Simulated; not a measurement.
InP

```
In P
1.0
     4.16811    0.00000    0.00000
    -2.08406    3.60969    0.00000
     0.00000    0.00000    6.83999
In P
2 2
Direct
  0.33333 0.66667 0.00020
  0.66667 0.33333 0.50020
  0.33333 0.66667 0.37480
  0.66667 0.33333 0.87480
```

Space group P6₃mc; a structure from a database of computed crystals, not necessarily the ambient phase.

All numbers below come from Kohn-Sham DFT of a periodic cell, PBE, built-in PAW.

The density is the valence pseudo-density of a PAW calculation; it isn't the true density close to the nuclei.

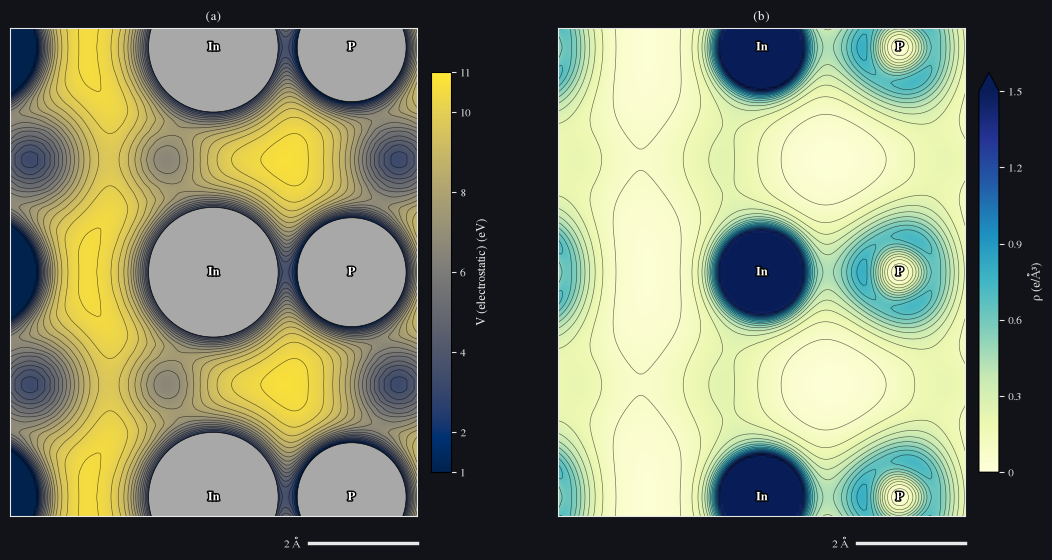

Figure 1. (a) electrostatic potential energy of an electron; (b) valence charge density (pseudo) on the (11̄0) plane of the conventional cell. Grey discs cover the atomic cores in the potential map.

Read the bonding off the picture.

Answer.
- The section cuts through In and P sites.
- In–P (2.56 Å): ρ at the midpoint is about 0.44 e/Å³.
- Between the atoms the lowest density in this plane is 0.02 e/Å³.
- Outside the cores the potential energy rises away from the atoms and is highest about 2.4 Å from the nearest atoms; its zero is arbitrary.

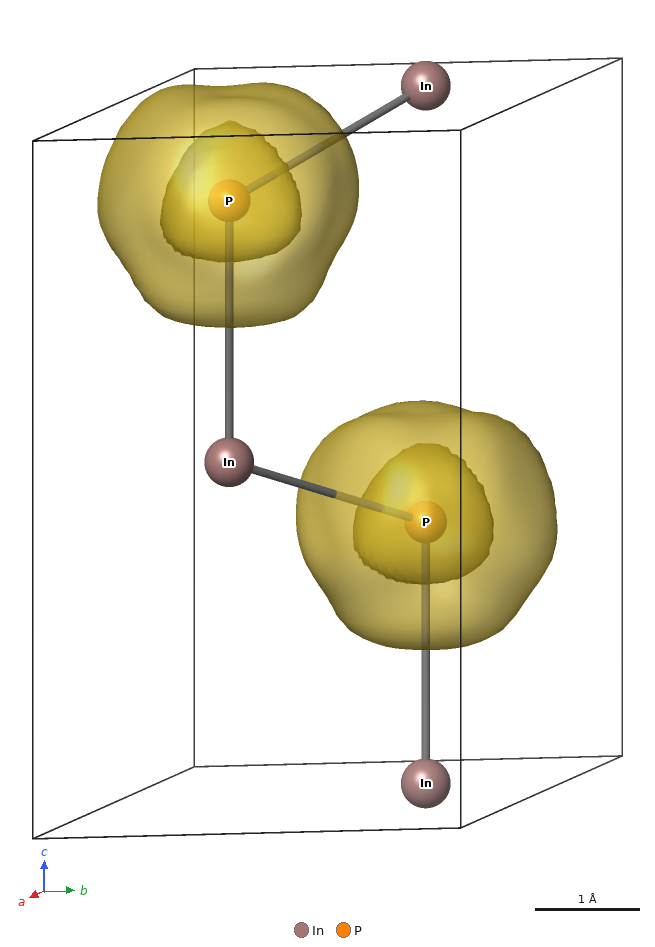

Figure 2. Isosurface of the ELF at 0.7 (yellow), seen slightly off an axis. Core shells and regions of very low density are left out. Sticks mark near contacts.

Describe the localisation domains.

Answer. The ELF exceeds this value in two regions wrapped around P (the valence shell of each), counted in one cell of 4 atoms. Any copies at cell faces, edges or corners count once.


In–P (2.55 Å): the ELF peaks at about 0.90 in the valence shell of P, 0.9 Å from its nucleus, and is about 0.55 at the midpoint.

Does the calculation make it a metal, or give it a gap?

Answer. It is gapped, with a Kohn–Sham gap of 0.66 eV on the k-point mesh (the band edges may lie off the mesh, which would make the gap smaller).

Time and hardware: the PBE single point behind this (4 atoms in its input) needed 3.1 s (wall time) on 2 threads of Intel Xeon at 2.7 GHz, with a peak memory of 0.38 GiB. The command was `dft run input.yaml --threads 2 --pin off --max-ram 5632MiB --backend cpu --events-out ev --progress --plain --runs-dir out`. The host was shared, and the program was a development build.
